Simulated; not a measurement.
**Run report: NiH, elastic-constant calculation**

- system: NiH (Fm-3m, 2 atoms in the cell)
- method: DFT, PBEsol, plane waves, PAW, no spin polarisation

The structure derives from a Materials Project entry. Figures and captions count atoms from 1; the log counts them from 0 in places.

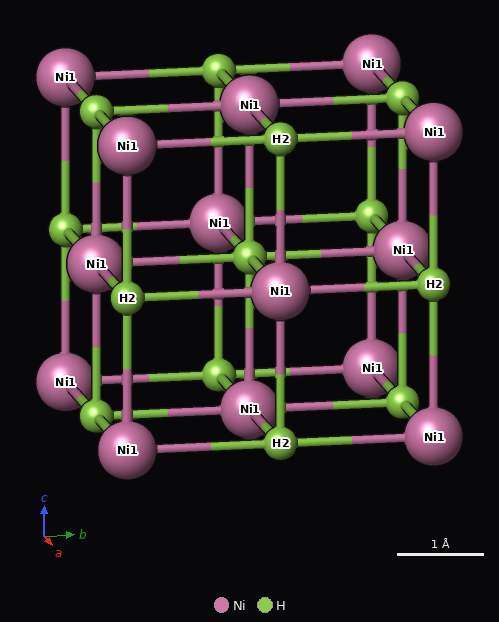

Figure 1. The structure (ball-and-stick view of the cell 4 times as large as that of the calculation, set on its symmetry axes, seen slightly off an axis; atoms are numbered from 1 in the order of the input). Near neighbours in the crystal (not all of them lie inside the picture): Ni has 6 H at 1.84 Å; H has 6 Ni at 1.84 Å.

**The input**
```yaml
crystal:
  lattice:
    - [0.0, 1.83569139957, 1.83569139957]
    - [1.83569139957, 0.0, 1.83569139957]
    - [1.83569139957, 1.83569139957, 0.0]
  atoms:
    - { symbol: Ni, position: [0.0, 0.0, 0.0] }
    - { symbol: H, position: [0.5, 0.5, 0.5] }
kpoints:
  mp_grid: { grid: [10, 10, 10] }
scf:
  occupations: { method: gaussian, width: 0.3 }
hamiltonian:
  xc: pbesol
  pseudopotentials: { kind: paw }
elastic:
  mode: clamped_ion
  stencil: four_point
  amplitude: 0.005
```

Command:
```bash
dft run input.yaml --threads 1 --pin off --max-ram 2048MiB --backend cpu --events-out ev --progress --plain --runs-dir out
```

**The program's output**
```
Engine: dft, aarch64-unknown-linux-gnu
Pseudopotentials: kind: paw
Pseudopotential: Ni, paw, valence charge 18, recommended cutoff 420 eV (normal), Ni.paw
Pseudopotential: H, paw, valence charge 1, recommended cutoff 420 eV (normal), H.paw
Functional definition: PBEsol
  exchange = pbesol_x
  correlation = pbesol_c
Crystal: 2 atoms, lattice volume = 12.372 Å³
Basis set: ecut = 420 eV, 259 PW (Γ)
Bands: 14, of which v1, the nominal top of the filled ones, is band 10 counted from 1 (9 counted from 0)
Symmetry: 48 space group operations
Space group: Fm-3m (ITA 225), of the structure as read, at distance tolerance 2.3e-5 Å
k-points: 47 of 1000
Non-local potential: Ni, projectors of the file, l = 0: 3, l = 1: 2, l = 2: 3, l = 3: 1
Non-local potential: H, projectors of the file, l = 0: 2, l = 1: 1
PAW form: soft (Blöchl's): semilocal exchange-correlation on the pseudo side does not see the compensation charge
PAW frozen core: Ni, regenerated for the run's functional, and the local potential with it (the file was generated under x = pbe(κ = 0.804, μ = 0.2195149727645171), c = pbe(β = 0.06672455060314922))
PAW one-centre angular grid: Ni, 590 points (default); XC on 64 Gauss nodes
PAW one-centre angular grid: H, 110 points (default); XC on 64 Gauss nodes
Initial density: superposition of atomic densities (neutral atoms: chi_scale 0, normalization atom), corrected by the library's trained network
Initial wavefunctions: pseudopotential atomic-orbital guess
Functional: x = pbesol(κ = 0.804, μ = 0.12345679012345678), c = pbesol(β = 0.046)
SCF iter   1: F=—  HF=-5820.877454 eV  |F-HF|=—  |Δ(HF+E_count)|=         —  Δρ=1.80e-2  dr2=1.85e-2  ethr=1.77e-3  ⟨swp⟩=4.8  Hψ=2941  notcnv=0
preconditioner: auto → none  [metal: Δε(μ)=0.067 eV  Ē_g=14.377 eV  σ=0.300 eV  W_gap=0.12  n_scr=0 (ndim 8)  ℏωp=35.0 eV  f_vac=0.000  D(μ)=0.91/eV (n_scr^D=14)]
SCF iter   2: F=—  HF=-5820.873033 eV  |F-HF|=—  |Δ(HF+E_count)|=   4.42e-3  Δρ=3.21e-3  dr2=6.20e-4  ethr=9.74e-5  ⟨swp⟩=1.6  Hψ=1155  notcnv=0
SCF iter   3: F=—  HF=-5820.873067 eV  |F-HF|=—  |Δ(HF+E_count)|=   3.48e-5  Δρ=1.05e-3  dr2=7.60e-5  ethr=3.26e-6  ⟨swp⟩=2.0  Hψ=885  notcnv=0
SCF iter   4: F=—  HF=-5820.873084 eV  |F-HF|=—  |Δ(HF+E_count)|=   1.62e-5  Δρ=1.06e-4  dr2=6.86e-7  ethr=4.00e-7  ⟨swp⟩=2.1  Hψ=791  notcnv=0
SCF iter   5: F=—  HF=-5820.873078 eV  |F-HF|=—  |Δ(HF+E_count)|=   5.92e-6  Δρ=1.13e-5  dr2=6.61e-9  ethr=3.61e-9  ⟨swp⟩=2.1  Hψ=1001  notcnv=0
SCF iter   6: F=—  HF=-5820.873078 eV  |F-HF|=—  |Δ(HF+E_count)|=  7.81e-10  Δρ=8.99e-7  dr2=3.27e-11  ethr=3.48e-11  ⟨swp⟩=2.2  Hψ=1078  notcnv=0
SCF iter   7: F=—  HF=-5820.873078 eV  |F-HF|=—  |Δ(HF+E_count)|=  5.46e-12  Δρ=1.99e-7  dr2=1.75e-12  ethr=1.72e-13 (applied; sched 1.00e-12)  ⟨swp⟩=2.4  Hψ=1116  notcnv=0  defer=1
SCF iter   8: F=-5820.873078 eV  HF=-5820.873078 eV  |F-HF|=0.00e0  |Δ(HF+E_count)|=  9.09e-13  Δρ=1.57e-8  dr2=1.10e-14  ethr=1.00e-12  ⟨swp⟩=5.3  Hψ=2451  notcnv=0
SCF 1 converged in 8 iterations: F = -5820.873078 eV  dr2 = 1.10e-14
  greatest PAW one-centre occupation: 1.001 electrons in one spin orbital (limit 2), on the Ni atom at site 0 (counted from 0), in its partial waves of l = 1
Crystal: 2 atoms, lattice volume = 12.248 Å³
Symmetry: 16 space group operations
k-points: 102 of 1000
Initial density: handed on by an earlier stage of this run
Initial wavefunctions: those handed on with the density
iter 1 solved again at ethr=1.25e-6 eV; its pass at ethr=3.10e-3 eV (dr2=2.37e-4 eV) is discarded
SCF iter   1: F=—  HF=-5820.871792 eV  |F-HF|=—  |Δ(HF+E_count)|=         —  Δρ=1.72e-3  dr2=2.22e-4  ethr=1.25e-6  ⟨swp⟩=2.0  Hψ=9397  notcnv=0
preconditioner: auto → none  [metal: Δε(μ)=0.065 eV  Ē_g=14.528 eV  σ=0.300 eV  W_gap=0.12  n_scr=0 (ndim 8)  ℏωp=35.2 eV  f_vac=0.000  D(μ)=0.88/eV (n_scr^D=14)]
SCF iter   2: F=—  HF=-5820.871752 eV  |F-HF|=—  |Δ(HF+E_count)|=   4.00e-5  Δρ=5.34e-4  dr2=2.01e-5  ethr=1.17e-6  ⟨swp⟩=1.0  Hψ=1419  notcnv=0
SCF iter   3: F=—  HF=-5820.871746 eV  |F-HF|=—  |Δ(HF+E_count)|=   5.34e-6  Δρ=1.40e-4  dr2=1.20e-6  ethr=1.06e-7  ⟨swp⟩=1.6  Hψ=1622  notcnv=0
SCF iter   4: F=—  HF=-5820.871746 eV  |F-HF|=—  |Δ(HF+E_count)|=   3.52e-7  Δρ=2.16e-5  dr2=2.17e-8  ethr=6.33e-9  ⟨swp⟩=2.3  Hψ=1944  notcnv=0
SCF iter   5: F=—  HF=-5820.871746 eV  |F-HF|=—  |Δ(HF+E_count)|=   1.28e-9  Δρ=1.84e-6  dr2=1.47e-10  ethr=1.14e-10  ⟨swp⟩=1.6  Hψ=1629  notcnv=0
SCF iter   6: F=—  HF=-5820.871746 eV  |F-HF|=—  |Δ(HF+E_count)|=  2.18e-11  Δρ=2.52e-7  dr2=2.75e-12  ethr=7.74e-13 (applied; sched 1.00e-12)  ⟨swp⟩=2.1  Hψ=2301  notcnv=0
SCF iter   7: F=-5820.871746 eV  HF=-5820.871746 eV  |F-HF|=0.00e0  |Δ(HF+E_count)|=  9.09e-13  Δρ=3.01e-8  dr2=4.02e-14  ethr=1.00e-12  ⟨swp⟩=5.0  Hψ=5092  notcnv=0
SCF 2 converged in 7 iterations: F = -5820.871746 eV  dr2 = 4.02e-14
Crystal: 2 atoms, lattice volume = 12.495 Å³
iter 1 solved again at ethr=1.43e-8 eV; its pass at ethr=3.10e-3 eV (dr2=2.73e-6 eV) is discarded
SCF iter   1: F=—  HF=-5820.872057 eV  |F-HF|=—  |Δ(HF+E_count)|=         —  Δρ=6.49e-4  dr2=3.01e-6  ethr=1.43e-8  ⟨swp⟩=2.3  Hψ=8610  notcnv=0
preconditioner: auto → none  [metal: Δε(μ)=0.068 eV  Ē_g=14.304 eV  σ=0.300 eV  W_gap=0.13  n_scr=0 (ndim 8)  ℏωp=34.8 eV  f_vac=0.000  D(μ)=0.91/eV (n_scr^D=14)]
SCF iter   2: F=—  HF=-5820.872062 eV  |F-HF|=—  |Δ(HF+E_count)|=   5.22e-6  Δρ=3.19e-4  dr2=4.44e-7  ethr=1.43e-8  ⟨swp⟩=1.0  Hψ=1410  notcnv=0
SCF iter   3: F=—  HF=-5820.872066 eV  |F-HF|=—  |Δ(HF+E_count)|=   4.06e-6  Δρ=4.68e-5  dr2=3.19e-8  ethr=2.34e-9  ⟨swp⟩=1.0  Hψ=1415  notcnv=0
SCF iter   4: F=—  HF=-5820.872066 eV  |F-HF|=—  |Δ(HF+E_count)|=   2.58e-8  Δρ=3.35e-6  dr2=2.19e-10  ethr=1.68e-10  ⟨swp⟩=2.2  Hψ=2035  notcnv=0
SCF iter   5: F=—  HF=-5820.872066 eV  |F-HF|=—  |Δ(HF+E_count)|=  9.82e-11  Δρ=2.72e-7  dr2=2.00e-12  ethr=1.15e-12  ⟨swp⟩=2.0  Hψ=1992  notcnv=0
SCF iter   6: F=—  HF=-5820.872066 eV  |F-HF|=—  |Δ(HF+E_count)|=    0.00e0  Δρ=5.85e-8  dr2=1.21e-13  ethr=1.00e-12  ⟨swp⟩=4.6  Hψ=4992  notcnv=0
SCF iter   7: F=-5820.872066 eV  HF=-5820.872066 eV  |F-HF|=9.09e-13  |Δ(HF+E_count)|=  9.09e-13  Δρ=2.33e-9  dr2=3.26e-16  ethr=1.00e-12  ⟨swp⟩=3.9  Hψ=4390  notcnv=0
SCF 3 converged in 7 iterations: F = -5820.872066 eV  dr2 = 3.26e-16
Crystal: 2 atoms, lattice volume = 12.434 Å³
SCF iter   1: F=—  HF=-5820.872865 eV  |F-HF|=—  |Δ(HF+E_count)|=         —  Δρ=3.41e-5  dr2=3.36e-9  ethr=1.00e-12  ⟨swp⟩=8.2  Hψ=10501  notcnv=0  defer=6
preconditioner: auto → none  [metal: Δε(μ)=0.071 eV  Ē_g=14.360 eV  σ=0.300 eV  W_gap=0.13  n_scr=0 (ndim 8)  ℏωp=34.9 eV  f_vac=0.000  D(μ)=0.90/eV (n_scr^D=14)]
SCF iter   2: F=—  HF=-5820.872865 eV  |F-HF|=—  |Δ(HF+E_count)|=   1.41e-8  Δρ=1.70e-5  dr2=7.99e-10  ethr=1.00e-12  ⟨swp⟩=2.0  Hψ=2675  notcnv=0  defer=6
SCF iter   3: F=—  HF=-5820.872865 eV  |F-HF|=—  |Δ(HF+E_count)|=   4.74e-9  Δρ=5.54e-7  dr2=1.24e-11  ethr=1.00e-12  ⟨swp⟩=2.0  Hψ=1757  notcnv=0  defer=6
SCF iter   4: F=-5820.872865 eV  HF=-5820.872865 eV  |F-HF|=9.09e-13  |Δ(HF+E_count)|=  9.09e-13  Δρ=3.94e-8  dr2=5.18e-14  ethr=1.00e-12  ⟨swp⟩=4.1  Hψ=6063  notcnv=0
SCF 4 converged in 4 iterations: F = -5820.872865 eV  dr2 = 5.18e-14
Crystal: 2 atoms, lattice volume = 12.310 Å³
SCF iter   1: F=—  HF=-5820.872732 eV  |F-HF|=—  |Δ(HF+E_count)|=         —  Δρ=1.02e-4  dr2=2.65e-8  ethr=1.00e-12  ⟨swp⟩=8.2  Hψ=10603  notcnv=0  defer=5
preconditioner: auto → none  [metal: Δε(μ)=0.070 eV  Ē_g=14.475 eV  σ=0.300 eV  W_gap=0.13  n_scr=0 (ndim 8)  ℏωp=35.1 eV  f_vac=0.000  D(μ)=0.89/eV (n_scr^D=14)]
SCF iter   2: F=—  HF=-5820.872732 eV  |F-HF|=—  |Δ(HF+E_count)|=   1.08e-7  Δρ=5.09e-5  dr2=6.62e-9  ethr=1.00e-12  ⟨swp⟩=2.0  Hψ=2888  notcnv=0  defer=5
SCF iter   3: F=—  HF=-5820.872732 eV  |F-HF|=—  |Δ(HF+E_count)|=   3.64e-8  Δρ=2.12e-7  dr2=1.93e-12  ethr=1.00e-12  ⟨swp⟩=2.0  Hψ=2042  notcnv=0  defer=5
SCF iter   4: F=—  HF=-5820.872732 eV  |F-HF|=—  |Δ(HF+E_count)|=  1.82e-12  Δρ=8.22e-8  dr2=4.07e-13  ethr=1.00e-12  ⟨swp⟩=5.0  Hψ=5113  notcnv=0
SCF iter   5: F=-5820.872732 eV  HF=-5820.872732 eV  |F-HF|=0.00e0  |Δ(HF+E_count)|=  1.82e-12  Δρ=1.50e-8  dr2=8.99e-15  ethr=1.00e-12  ⟨swp⟩=4.1  Hψ=4774  notcnv=0
SCF 5 converged in 5 iterations: F = -5820.872732 eV  dr2 = 8.99e-15
Crystal: 2 atoms, lattice volume = 12.371 Å³
Symmetry: 8 space group operations
k-points: 171 of 1000
iter 1 solved again at ethr=1.43e-7 eV; its pass at ethr=3.10e-3 eV (dr2=2.72e-5 eV) is discarded
SCF iter   1: F=—  HF=-5820.872801 eV  |F-HF|=—  |Δ(HF+E_count)|=         —  Δρ=9.35e-4  dr2=3.37e-5  ethr=1.43e-7  ⟨swp⟩=3.2  Hψ=15719  notcnv=0  defer=3
preconditioner: auto → none  [metal: Δε(μ)=0.029 eV  Ē_g=14.409 eV  σ=0.300 eV  W_gap=0.05  n_scr=0 (ndim 8)  ℏωp=35.0 eV  f_vac=0.000  D(μ)=0.89/eV (n_scr^D=14)]
SCF iter   2: F=—  HF=-5820.872790 eV  |F-HF|=—  |Δ(HF+E_count)|=   1.05e-5  Δρ=4.05e-4  dr2=5.73e-6  ethr=1.43e-7  ⟨swp⟩=1.0  Hψ=2380  notcnv=0  defer=3
SCF iter   3: F=—  HF=-5820.872785 eV  |F-HF|=—  |Δ(HF+E_count)|=   5.55e-6  Δρ=2.64e-5  dr2=1.27e-8  ethr=3.02e-8  ⟨swp⟩=1.8  Hψ=2886  notcnv=0  defer=3
SCF iter   4: F=—  HF=-5820.872785 eV  |F-HF|=—  |Δ(HF+E_count)|=   6.06e-7  Δρ=2.73e-6  dr2=2.32e-10  ethr=6.70e-11  ⟨swp⟩=2.2  Hψ=3638  notcnv=0  defer=3
SCF iter   5: F=—  HF=-5820.872785 eV  |F-HF|=—  |Δ(HF+E_count)|=  2.08e-10  Δρ=4.39e-7  dr2=5.58e-12  ethr=1.22e-12  ⟨swp⟩=2.4  Hψ=3899  notcnv=0  defer=3
SCF iter   6: F=—  HF=-5820.872785 eV  |F-HF|=—  |Δ(HF+E_count)|=  9.09e-13  Δρ=1.58e-7  dr2=1.11e-12  ethr=2.94e-14 (applied; sched 1.00e-12)  ⟨swp⟩=2.1  Hψ=3519  notcnv=0  defer=25
SCF iter   7: F=-5820.872785 eV  HF=-5820.872785 eV  |F-HF|=3.64e-12  |Δ(HF+E_count)|=  9.09e-13  Δρ=2.52e-8  dr2=3.70e-14  ethr=1.00e-12  ⟨swp⟩=3.8  Hψ=9506  notcnv=0
SCF 6 converged in 7 iterations: F = -5820.872785 eV  dr2 = 3.70e-14
iter 1 solved again at ethr=1.65e-10 eV; its pass at ethr=3.10e-3 eV (dr2=3.13e-8 eV) is discarded
SCF iter   1: F=—  HF=-5820.872785 eV  |F-HF|=—  |Δ(HF+E_count)|=         —  Δρ=2.94e-5  dr2=3.38e-8  ethr=1.65e-10  ⟨swp⟩=3.0  Hψ=15599  notcnv=0  defer=2
preconditioner: auto → none  [metal: Δε(μ)=0.028 eV  Ē_g=14.409 eV  σ=0.300 eV  W_gap=0.05  n_scr=0 (ndim 8)  ℏωp=35.0 eV  f_vac=0.000  D(μ)=0.89/eV (n_scr^D=14)]
SCF iter   2: F=—  HF=-5820.872785 eV  |F-HF|=—  |Δ(HF+E_count)|=   2.53e-9  Δρ=1.06e-5  dr2=3.39e-9  ethr=1.65e-10  ⟨swp⟩=1.0  Hψ=2385  notcnv=0  defer=2
SCF iter   3: F=—  HF=-5820.872785 eV  |F-HF|=—  |Δ(HF+E_count)|=   1.16e-9  Δρ=2.44e-6  dr2=2.07e-10  ethr=1.78e-11  ⟨swp⟩=1.2  Hψ=2566  notcnv=0  defer=2
SCF iter   4: F=—  HF=-5820.872785 eV  |F-HF|=—  |Δ(HF+E_count)|=  1.02e-10  Δρ=3.72e-7  dr2=4.64e-12  ethr=1.09e-12  ⟨swp⟩=2.5  Hψ=3572  notcnv=0  defer=2
SCF iter   5: F=-5820.872785 eV  HF=-5820.872785 eV  |F-HF|=9.09e-13  |Δ(HF+E_count)|=  9.09e-13  Δρ=4.18e-8  dr2=5.40e-14  ethr=1.00e-12  ⟨swp⟩=3.8  Hψ=10251  notcnv=0
SCF 7 converged in 5 iterations: F = -5820.872785 eV  dr2 = 5.40e-14
SCF iter   1: F=—  HF=-5820.873013 eV  |F-HF|=—  |Δ(HF+E_count)|=         —  Δρ=2.58e-6  dr2=9.55e-11  ethr=1.00e-12  ⟨swp⟩=8.2  Hψ=17141  notcnv=0  defer=14
preconditioner: auto → none  [metal: Δε(μ)=0.014 eV  Ē_g=14.409 eV  σ=0.300 eV  W_gap=0.03  n_scr=0 (ndim 8)  ℏωp=35.0 eV  f_vac=0.000  D(μ)=0.89/eV (n_scr^D=14)]
SCF iter   2: F=—  HF=-5820.873013 eV  |F-HF|=—  |Δ(HF+E_count)|=  1.20e-10  Δρ=1.24e-6  dr2=2.04e-11  ethr=5.03e-13 (applied; sched 1.00e-12)  ⟨swp⟩=2.1  Hψ=4688  notcnv=0  defer=14
SCF iter   3: F=—  HF=-5820.873013 eV  |F-HF|=—  |Δ(HF+E_count)|=  4.82e-11  Δρ=2.50e-7  dr2=1.83e-12  ethr=1.07e-13 (applied; sched 1.00e-12)  ⟨swp⟩=2.0  Hψ=2550  notcnv=0  defer=15
SCF iter   4: F=-5820.873013 eV  HF=-5820.873013 eV  |F-HF|=9.09e-13  |Δ(HF+E_count)|=  9.09e-13  Δρ=2.39e-8  dr2=2.13e-14  ethr=1.00e-12  ⟨swp⟩=3.6  Hψ=9624  notcnv=0
SCF 8 converged in 4 iterations: F = -5820.873013 eV  dr2 = 2.13e-14
SCF iter   1: F=—  HF=-5820.873013 eV  |F-HF|=—  |Δ(HF+E_count)|=         —  Δρ=2.60e-6  dr2=9.87e-11  ethr=1.00e-12  ⟨swp⟩=8.4  Hψ=17907  notcnv=0  defer=6
SCF iter   2: F=—  HF=-5820.873013 eV  |F-HF|=—  |Δ(HF+E_count)|=  1.22e-10  Δρ=1.25e-6  dr2=2.09e-11  ethr=5.19e-13 (applied; sched 1.00e-12)  ⟨swp⟩=2.1  Hψ=4663  notcnv=0  defer=8
SCF iter   3: F=—  HF=-5820.873013 eV  |F-HF|=—  |Δ(HF+E_count)|=  4.37e-11  Δρ=2.53e-7  dr2=1.90e-12  ethr=1.10e-13 (applied; sched 1.00e-12)  ⟨swp⟩=2.0  Hψ=2543  notcnv=0  defer=13
SCF iter   4: F=-5820.873013 eV  HF=-5820.873013 eV  |F-HF|=1.82e-12  |Δ(HF+E_count)|=  3.64e-12  Δρ=2.41e-8  dr2=2.17e-14  ethr=1.00e-12  ⟨swp⟩=3.6  Hψ=9590  notcnv=0
SCF 9 converged in 4 iterations: F = -5820.873013 eV  dr2 = 2.17e-14
SCF converged after 8 iterations
Free energy (F): -5820.873078 eV
Harris-Foulkes:  -5820.873078 eV  (|F-HF|=0.00e0)
Internal energy: -5820.832833 eV  (E = F + TS)
E sigma→0 (E₀):  -5820.852955 eV
Entropy (-TS):   -0.040245 eV (-20.123 meV/atom)
Fermi energy:    17.444950 eV
--- Per-component energies (eV) ---
  E_band       = -288.854898
  E_kinetic    = 299.255761
  E_local      = -3563.449501  (includes V_loc(G=0)·N_el)
  E_nonlocal   = 642.924261
  E_hartree    = 1493.083767
  E_xc         = -94.083996
  E_vxc        = -121.889586  (∫ρ·V_xc dr)
  E_paw        = -1599.681252  (= ΣΔE_a)
  E_vpaw       = -531.862634  (= ΣTr[D̂ρ^β])
  E_aug_tail   = -0.000739  (compensation charges beyond the density's cutoff)
  E_ewald      = -2999.078422
  E_core_change = 0.197289  (= ΣΔE_core)
  E_smearing   = -0.040245  (= −TS)
  E_closure    = -0.000000  (closes the sum)
  Σ components = -5820.873078   (vs F -5820.873078, Δ=0.00e0)
--- Forces (eV/Å), atoms counted from 1 ---
  atom   1  Ni    -0.00000000     0.00000000    -0.00000000
  atom   2  H      0.00000000    -0.00000000     0.00000000
  max |Σ_I F_I| component: 4.60e-31 eV/Å
--- Stress (GPa, compression-positive) ---
        0.155964       0.000000       0.000000
        0.000000       0.155964       0.000000
        0.000000       0.000000       0.155964
  P = ⅓ Tr σ = 0.1560 GPa (1.560 kbar)
--- Band table (eV; the first three rows and the last of 47) ---
  k-point 0: bands = ["-85.4188", "-45.9069", "-45.9069", "-45.9069", "4.7511", "15.2712", "15.2712", "15.2712", "16.1457", "16.1457", "32.4789", "38.5003", "38.6912", "38.6912"]
  k-point 1: bands = ["-85.4169", "-45.9214", "-45.9090", "-45.9090", "5.0848", "15.1591", "15.3431", "15.3431", "16.1047", "16.1047", "30.8189", "36.6958", "38.4347", "38.4347"]
  k-point 2: bands = ["-85.4118", "-45.9591", "-45.9143", "-45.9143", "6.0584", "14.8334", "15.4108", "15.4108", "16.1334", "16.1334", "27.5917", "34.1853", "38.0197", "38.0197"]
  k-point 46: bands = ["-85.3920", "-46.0181", "-45.9921", "-45.9643", "10.2854", "14.0872", "14.7955", "16.0153", "17.1221", "20.7277", "21.5323", "24.0813", "25.4063", "39.2759"]
--- Elastic constants: 2 strain directions × 4 members + reference (group order 48) ---
  dense FFT box of the reference and of every strained cell: 18×18×18
  strains applied: 11, 23; error gains: componentwise 1.00 (the most a stress slope's error grows in a printed constant), spectral 1.73 (1 for all six strains in a standard setting)
  C = ∂σ_k/∂η_j (tension-positive GPa; Voigt order 11 22 33 23 13 12):
       308.020    180.428    180.428     -0.000      0.000      0.000
       180.428    308.020    180.428     -0.000      0.000      0.000
       180.428    180.428    308.020      0.000      0.000     -0.000
         0.000     -0.000     -0.000     80.608      0.000     -0.000
        -0.000      0.000     -0.000     -0.000     80.608      0.000
         0.000     -0.000      0.000     -0.000     -0.000     80.608
  reference stress σ⁰ (GPa):     -0.156     -0.156     -0.156     -0.000     -0.000     -0.000
  C* (energy form; C + prestress term) asymmetry max|C*_kj − C*_jk| = 1.137e-13 GPa — a small one proves nothing (zero by symmetry where the batch's group is 432, −43m or m−3m); a large one is finite-difference/SCF noise where every solve meets its electron count
  moduli (Voigt/Reuss/Hill, GPa): K = 222.96/222.96/222.96   G = 73.88/72.92/73.40   E = 198.43   ν = 0.352
  mechanically stable: yes (min eigenvalue of sym C = 80.61 GPa)
  strain η (Voigt 11):  stress-route row diagonal C_11 = 308.02 GPa, energy-path curvature d²(F+E_count+ΔE)/dδ²/Ω₀ = 308.11 GPa
    cells at ±δ against ±2δ: C11 308.16 and 308.56 GPa, apart by 0.13 % of the column's largest entry
         δ    σ_11 (GPa)             F (eV)   n_scf  n_hpsi   n_pw
    -1.000e-2      -3.3726       -5820.8717460       7   25002    259
    -5.000e-3      -1.7276       -5820.8727318       5   27018    259
     5.000e-3       1.3540       -5820.8728647       4   22602    262
     1.000e-2       2.7986       -5820.8720660       7   26440    262
  strain η (Voigt 23):  stress-route row diagonal C_44 = 80.61 GPa, energy-path curvature d²(F+E_count+ΔE)/dδ²/Ω₀ = 80.64 GPa
    cells at ±δ against ±2δ: C44 80.65 and 80.79 GPa, apart by 0.17 % of the column's largest entry
         δ    σ_23 (GPa)             F (eV)   n_scf  n_hpsi   n_pw
    -1.000e-2      -0.8079       -5820.8727851       7   44233    259
    -5.000e-3      -0.4033       -5820.8730130       4   37391    259
     5.000e-3       0.4032       -5820.8730131       4   36695    259
     1.000e-2       0.8078       -5820.8727852       5   37055    259
```

**File elastic.tsv**
```
# convention: tension-positive GPa; Voigt order 11 22 33 23 13 12; engineering shear strains; stresses and constants hold the Pulay correction, whose part of sigma0, of c and of each member's stress the lines and columns named pulay_correction_..._gpa give (of
# sigma0_gpa = -1.5596398344e-1 -1.5596398344e-1 -1.5596398344e-1 -1.8528889464e-16 -0.0000000000e0 -3.3004584358e-16
# pulay_correction_sigma0_gpa = -2.0294576446e-1 -2.0294576446e-1 -2.0294576446e-1 2.5162829015e-19 -4.5236546544e-20 4.5236546544e-20
# c_energy_asymmetry_gpa = 1.1368683772e-13
# group_order = 48
# error_gain_componentwise = 1.0000000000e0	error_gain_spectral = 1.7320508076e0
# k_voigt_gpa = 2.2295853214e2	k_reuss_gpa = 2.2295853214e2	k_hill_gpa = 2.2295853214e2
# g_voigt_gpa = 7.3883474082e1	g_reuss_gpa = 7.2921584137e1	g_hill_gpa = 7.3402529110e1
# youngs_gpa = 1.9843166092e2	poisson = 3.5166773763e-1
# min_eigenvalue_gpa = 8.0608230970e1	stable = true
# k	c_k1_gpa	c_k2_gpa	c_k3_gpa	c_k4_gpa	c_k5_gpa	c_k6_gpa	c_energy_k1_gpa	c_energy_k2_gpa	c_energy_k3_gpa	c_energy_k4_gpa	c_energy_k5_gpa	c_energy_k6_gpa	pulay_correction_c_k1_gpa	pulay_correction_c_k2_gpa	pulay_correction_c_k3_gpa	pulay_correction_c_k4_gpa	pu
```

**Key numbers**

```json
{"quantity": "outcome", "value": "converged"}
{"quantity": "space group (tolerance 0.01 Å)", "value": "Fm-3m (225)"}
{"quantity": "electrons treated", "value": "19"}
{"quantity": "free energy", "value": "−5820.8731 eV"}
{"quantity": "Fermi energy", "value": "17.445 eV"}
{"quantity": "pressure", "value": "0.16 GPa"}
{"quantity": "largest force (length of the vector)", "value": "under 0.001 eV/Å"}
{"quantity": "hardware", "value": "1 thread of Arm Neoverse V1, 24 GiB of memory available, shared host"}
{"quantity": "wall time", "value": "16 s"}
{"quantity": "peak memory", "value": "0.3 GiB"}
```

**Remarks**

Settings chosen away from the usual ones: scf.occupations.method = "gaussian", scf.occupations.width = 0.3, kpoints.mp_grid.grid = [10, 10, 10]. These settings are looser than, or depart from, a standard set-up, so the numbers are not reference values for this system. The run has no spin polarisation, so a magnetic state may lie lower.
